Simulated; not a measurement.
# One shape, several levels: SO2 (sulfur dioxide)

Wanted: a comparison of 6 runs (HF/STO-3G, B2PLYP/STO-3G, CAM-B3LYP/STO-3G, revPBE/STO-3G, CCSDT/STO-3G, CCSDTQ/STO-3G) of SO2 (sulfur dioxide). 

The calculation is run with an electronic-structure code.

47 further runs of the same task are left out: 20 that didn't finish, 27 set aside as unsound or not needed.

**Experimental background.**

In its ground state SO$_2$ is a bent molecule with two equivalent, short S–O bonds of multiple-bond character, whose motions are a symmetric stretch $\nu_1$, a bend $\nu_2$ and an antisymmetric stretch $\nu_3$.

For the ground state, FTIR absorption of 1000 µL/L SO$_2$ in SF$_6$ at about atmospheric pressure has its characteristic peak at $1360$ cm$^{-1}$ [2]. The source calls this the symmetrical stretch [2], but the position is that of $\nu_3$; $\nu_1$ lies well below it. The monomer in its stable site in solid argon at 10 K has $\nu_3$ at $1355.0$ cm$^{-1}$ [3], and the small difference may come from the matrix.

Most of the values here are for the excited $\tilde{C}\,^1B_2$ state. Its 0–0 origin, from rotationally resolved UV spectra of earlier work, is $42573.450 \pm 0.004$ cm$^{-1}$ (uncertainties for this state are $2\sigma$) [1]. This origin includes the change in zero-point energy, which puts it roughly 700 cm$^{-1}$ below the difference between the potential minima. The same earlier work gives $\nu_2 = 377.483 \pm 0.004$ cm$^{-1}$, and a Coriolis-deperturbed fit based on earlier data gives $\nu_1 = 960.047 \pm 0.019$ cm$^{-1}$ [1].

IR-UV double resonance fluorescence in a supersonic jet places the $\nu_3$ fundamental at $212.576 \pm 0.006$ cm$^{-1}$ and the deperturbed levels $(0,0,3)$ and $(0,0,5)$ at $890.943 \pm 0.011$ and $1595.795 \pm 0.013$ cm$^{-1}$ [1]. The step from one to three quanta is thus 678 cm$^{-1}$, more than three times the fundamental, so no harmonic ladder describes this mode. Combination levels include $(0,1,1)$ at $582.196 \pm 0.010$ cm$^{-1}$, also deperturbed, and $(1,0,1)$ at $1261.311 \pm 0.007$ cm$^{-1}$ [1].

The effective rotational constants of the $\tilde{C}$ zero-point level, again from earlier work, are $A = 1.15050 \pm 0.00009$, $B = 0.34751 \pm 0.00005$ and $C = 0.26537 \pm 0.00004$ cm$^{-1}$ [1]. With one quantum of $\nu_3$ they become $1.1474 \pm 0.0016$, $0.3444 \pm 0.0005$ and $0.2614 \pm 0.0004$ cm$^{-1}$ [1].

In the absorption band between 190 and 220 nm, trace SO$_2$ in SF$_6$ has a peak at $205.79$ nm, located from the common zero of first-derivative spectra taken with an excimer lamp [4]. It is a single vibronic feature and not a vertical excitation energy.

Double ionisation of an effusive jet by $40.81$ eV photons, followed by electron and ion coincidences, yields O$_2^+$ + S$^+$ with an onset at about $35.3$ eV and peak intensity at about $36.2$ eV [5]. The channel arises from dication states in the region of $^3B_1$, $^1B_1$ and $^1B_2$, and its onset is well above the thermodynamic threshold for ground-state products [5].

Sources

[1] "Observation of b$_2$ symmetry vibrational levels of the SO$_2$ $\tilde{\mbox{C}}$ $^1$B$_2$ state: Vibrational level staggering, Coriolis interactions, and rotation-vibration constants" (2016, arXiv:1604.06817)
[2] "Electrochemical and Infrared Absorption Spectroscopy Detection of SF6 Decomposition Products" (2017, doi:10.3390/s17112627)
[3] "Structure and IR Spectroscopic Properties of HNCO Complexes with SO2 Isolated in Solid Argon" (2021, doi:10.3390/molecules26216441)
[4] "Application of Excimer Lamp in Quantitative Detection of SF6 Decomposition Component SO2" (2021, doi:10.3390/s21248165)
[5] "Abiotic molecular oxygen production -- ionic pathway from sulphur dioxide" (2021, arXiv:2108.12672)

The runs below aren't set against these values.

### Step 1. Starting point

The species is SO2 (3 atoms), meant as a singlet with charge 0. As SMILES, `O=S=O`. The O3–S2 distance was set to 1.793 Å, away from the relaxed value.

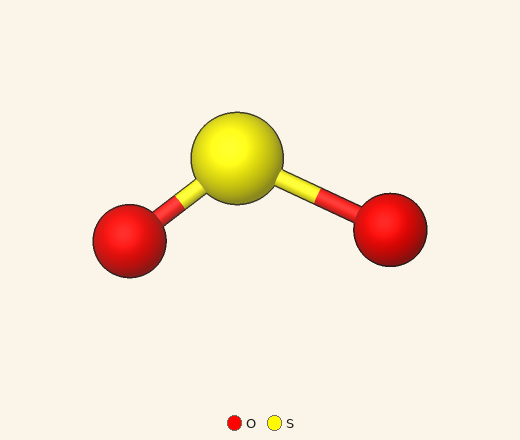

The structure, seen from a chosen angle (oxygen red, sulfur yellow).

### Step 2. The energy at HF/STO-3G (run 1)

Input file in.yaml:

```yaml
crystal:
  periodic: [false, false, false]
  atoms:
    - {symbol: O, position_ang: [-1.072809, 0.972806, -0.476769]}
    - {symbol: S, position_ang: [0.177471, 0.714566, 0.176371]}
    - {symbol: O, position_ang: [0.690220, -1.001060, 0.264960]}
basis:
  gaussian:
    orbitals: STO-3G
hamiltonian:
  xc: hf
accuracy: high
```

Launch:

```bash
dft run in.yaml --threads 1 --pin off --max-ram 2610MiB --events-out events.jsonl --progress --plain --runs-dir runs
```

The program printed:

```text
Warning: RAYON_NUM_THREADS=1 ignored (pool sized by the plan → 1); use --threads N
Functional definition: HF
  name "HF"
  exchange = exact_x
  correlation = 0
335 factors; integrals over basis functions are off by at most 2.1e-8 eV
mean field evaluation 1: about -14700.6716 eV, gradient 4.4e1 eV
mean field evaluation 2: about -14700.7494 eV, gradient 4.4e1 eV
mean field evaluation 4: about -14708.8243 eV, gradient 2.1e1 eV
mean field evaluation 8: about -14710.5456 eV, gradient 1.3e0 eV
mean field evaluation 16: about -14710.5465 eV, gradient 2.4e-8 eV
mean field evaluation 32: about -14708.2262 eV, gradient 5.6e0 eV
mean field evaluation 64: about -14685.0854 eV, gradient 5.9e1 eV
mean field evaluation 96: about -14710.4116 eV, gradient 1.3e0 eV
mean field -14710.54649876 eV, -540.6026126629 hartree, gradient 2.4e-8 eV, S^2 0.000000; 0 other end points of the search recorded, 0 dependent functions left out
reference -14710.54649876 eV, -540.6026126629 hartree; 16, 16 occupied and 3, 3 virtual orbitals, 335 factors
Total energy: -14710.54649876 eV, -540.6026126629 hartree
```

Run time: 0.2 s. Hardware: 1 thread of AMD EPYC 7R43 (Zen 3), shared host.

### Step 3. The energy at B2PLYP/STO-3G (run 2)

in.yaml: that of step 2 with these lines changed.

```diff
@@ -10,3 +10,5 @@
 hamiltonian:
-  xc: hf
+  xc: {name: B2PLYP}
+correlation:
+  frozen_orbitals: {O: 1, S: 5}
 accuracy: high
```

Launch:

```bash
dft run in.yaml --threads 1 --pin off --max-ram 2610MiB --events-out events.jsonl --progress --plain --runs-dir runs
```

The program printed (excerpt; [...] marks lines left out):

```text
Warning: RAYON_NUM_THREADS=1 ignored (pool sized by the plan → 1); use --threads N
Functional definition: B2PLYP
  name "B2PLYP"
[...]
335 factors; integrals over basis functions are off by at most 2.1e-8 eV
[...]
mean field -14735.48939476 eV, -541.5192471838 hartree, gradient 1.7e-8 eV, S^2 0.000000; 0 other end points of the search recorded, 0 dependent functions left out; unrestricted orbitals would lower it
7 core orbitals not correlated: weight in the atoms' cores, before any rotation towards them, 1.000 or more for the frozen orbitals, at most 0.000 for the correlated occupied ones
reference -14735.48940638 eV, -541.5192476111 hartree; 9, 9 occupied and 3, 3 virtual orbitals, 335 factors
second order -10.69624819 eV of doubles, -0.00000000 eV of singles
Total energy: -14738.37739339 eV, -541.6253791763 hartree
```

Wall time 1.1 s (1 thread of AMD EPYC 7R43 (Zen 3), shared host); peak memory 0.11 GiB.

Run 3 isn't shown in full; the table further down has it.

### Step 4. A single-point energy at revPBE/STO-3G (run 4)

Input file input.yaml:

```yaml
crystal:
  periodic: [false, false, false]
  atoms:
    - symbol: O
      position_ang: [-1.072809, 0.972806, -0.476769]
    - symbol: S
      position_ang: [0.177471, 0.714566, 0.176371]
    - symbol: O
      position_ang: [0.690220, -1.001060, 0.264960]
basis:
  gaussian:
    orbitals: STO-3G
hamiltonian:
  xc: {name: revPBE}
accuracy: high
```

Launch:

```bash
dft run input.yaml --threads 1 --pin off --max-ram 2610MiB --events-out events.jsonl --progress --plain --runs-dir runs
```

The program printed:

```text
Warning: RAYON_NUM_THREADS=1 ignored (pool sized by the plan → 1); use --threads N
Functional definition: revPBE
  name "revPBE"
  parameter kappa = 1.245
  parameter beta = 0.06672455060314922
  exchange = pbe_x(kappa = kappa, mu = beta*pi^2/3)
  correlation = pbe_c(beta = beta)
335 factors; integrals over basis functions are off by at most 2.1e-8 eV
mean field evaluation 1: about -14733.7687 eV, gradient 5.3e1 eV
mean field evaluation 2: about -14553.5921 eV, gradient 1.3e2 eV
mean field evaluation 4: about -14721.5387 eV, gradient 9.0e1 eV
mean field evaluation 8: about -14745.4181 eV, gradient 1.1e-1 eV
mean field evaluation 16: about -14728.5667 eV, gradient 4.7e1 eV
mean field -14745.41821863 eV, -541.8841247311 hartree, gradient 2.5e-8 eV, S^2 0.000000; 0 other end points of the search recorded, 0 dependent functions left out
reference -14745.41821978 eV, -541.8841247736 hartree; 16, 16 occupied and 3, 3 virtual orbitals, 335 factors
Total energy: -14745.41821978 eV, -541.8841247736 hartree
```

Wall time 0.91 s (1 thread of AMD EPYC 7R43 (Zen 3), shared host); peak memory 0.1 GiB.

Run 5 isn't shown in full; the table further down has it.

### Step 5. A single-point energy at CCSDTQ/STO-3G (run 6)

Input file job.yaml:

```yaml
crystal:
  periodic: [false, false, false]
  atoms:
    - {symbol: O, position_ang: [-1.072809, 0.972806, -0.476769]}
    - {symbol: S, position_ang: [0.177471, 0.714566, 0.176371]}
    - {symbol: O, position_ang: [0.690220, -1.001060, 0.264960]}
basis:
  gaussian: {orbitals: STO-3G}
correlation: {method: ccsdtq, frozen_orbitals: {O: 1, S: 5}}
accuracy: high
scf: {omitted_lower_state_checks: [cluster_reference, increment]}
```

Launch:

```bash
dft run job.yaml --threads 1 --pin off --max-ram 2610MiB --events-out events.jsonl --progress --plain --runs-dir runs
```

The program printed:

```text
Warning: RAYON_NUM_THREADS=1 ignored (pool sized by the plan → 1); use --threads N
[... 16 lines left out ...]
7 core orbitals not correlated: weight in the atoms' cores, before any rotation towards them, 1.000 or more for the frozen orbitals, at most 0.000 for the correlated occupied ones
[... 52 lines left out ...]
WARN: these amplitudes may be one of several solutions (largest doubles amplitude 0.64, level shift 0.00 eV)
Total energy: -14717.53940407 eV, -540.8595971929 hartree
Checks for a lower state left out: cluster_reference, increment
```

Run time: 21 s. Hardware: 1 thread of AMD EPYC 7R43 (Zen 3), shared host; peak memory 0.5 GiB.

### Step 6. Overview of the runs

| run | level | frozen core orbitals | energy (Eh) | wall time |
| --- | --- | --- | --- | --- |
| 1 | HF/STO-3G | – | -540.602613 | 0.2 s |
| 2 | B2PLYP/STO-3G | 7 | -541.625379 | 1.1 s |
| 3 | CAM-B3LYP/STO-3G | – | -541.850467 | 0.99 s |
| 4 | revPBE/STO-3G | – | -541.884125 | 0.91 s |
| 5 | CCSDT/STO-3G | 7 | -540.856919 | 0.93 s |
| 6 | CCSDTQ/STO-3G | 7 | -540.859597 | 21 s |

### Step 7. Summary of results

| quantity | value |
| --- | --- |
| run 6: total energy | -540.85960 Eh |
| run 6: correlation energy (7 core orbitals frozen) | -257.0 mEh |
| run 6: T1 diagnostic | 0.141 |

In words: Below the HF energy at the same shape and in the same basis (STO-3G): CCSDT -254.3 mEh; CCSDTQ -257.0 mEh. Totals of different functionals can't be ranked against each other. In runs 2, 5, 6 the log says that unrestricted orbitals would lower the reference, so the values rest on an unstable closed-shell determinant (other closed-shell runs at this shape may share the fault). In runs 1, 2, 3, 4, 5, 6 the basis is minimal, so the values are rough. All runs together took 25 s, the longest 21 s.
